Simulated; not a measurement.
# Neighbours in HfTe₃O₈, shell by shell

HfTe₃O₈ (space group Ia3̄, No. 206), with a = 11.245 Å. This is the relaxed structure, by PBEsol.

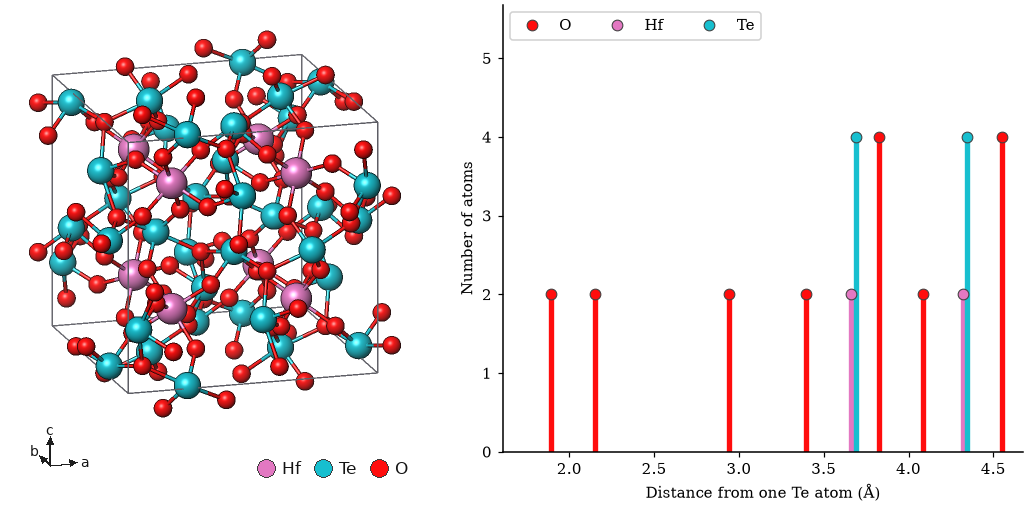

Counting outward from one Te, the atoms come in shells: 2 O at 1.89 Å, 2 O at 2.15 Å, 2 O at 2.94 Å and 2 O at 3.40 Å. A pair distribution function has its peaks at these distances, each broadened by the atoms' motion. The nearest other Te atoms lie 3.69 Å away, 1.95 times as far as the first shell.

```
distance (Å)  element  atoms
       1.890        O      2
       2.152        O      2
       2.942        O      2
       3.396        O      2
       3.660       Hf      2
       3.690       Te      4
       3.823        O      4
       4.083        O      2
       4.319       Hf      2
       4.344       Te      4
       4.549        O      4
```

The structure is taken as given: this run doesn't tell whether it is the form that the compound takes at room conditions.

Run time: 2.2 min on 8 threads of Intel Xeon Platinum 8488C (Sapphire Rapids), shared host (cell relaxation, PBEsol, HfTe3O8, 48 atoms, k-mesh 4×4×4, cutoff 420 eV).
